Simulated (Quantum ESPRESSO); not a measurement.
# Atoms in Al₂ZnSe₄

Al₂ZnSe₄ in the tetragonal space group I4̄, with a = 5.626 Å and c = 10.980 Å. Cell and atoms were relaxed with PBE in Quantum ESPRESSO.

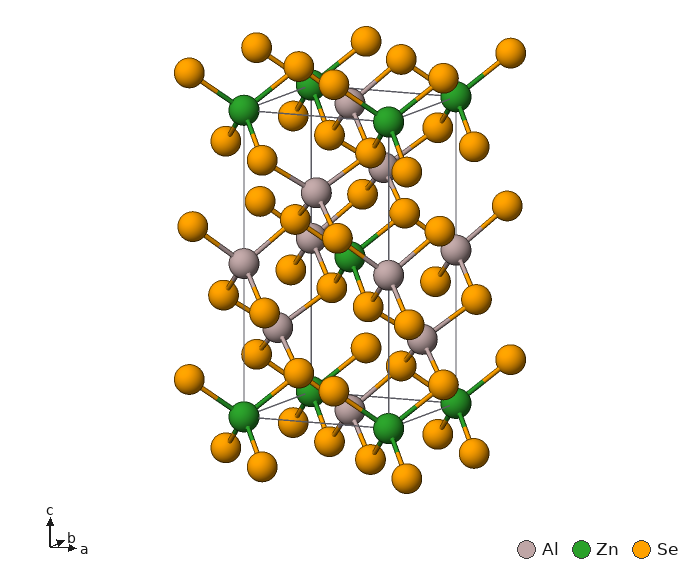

The frame is the conventional cell. Atoms beyond the cell are drawn where they complete the neighbours of those inside.

Each Al has four Se neighbours, 2.42–2.43 Å away, at the corners of a tetrahedron. Around each Zn lie four Se, at the corners of a regular tetrahedron, 2.50 Å away. The AlSe₄ tetrahedra share corners with one another. No two ZnSe₄ tetrahedra have an atom in common. Each Se is bound to two Al and one Zn. Taken together, the bonds run through the whole crystal in three dimensions.

With 2 formula units in a cell of 347.5 Å³ the density is 4.16 g/cm³.

Measured cost: 12 min on 8 MPI ranks of Arm Neoverse V2, shared host (Quantum ESPRESSO's pw.x, cell relaxation, PBE, Al2ZnSe4, 7 atoms, k-mesh 6×6×6, cutoff 884.4 eV).

[This study's Quantum ESPRESSO runs used version 7.5.]
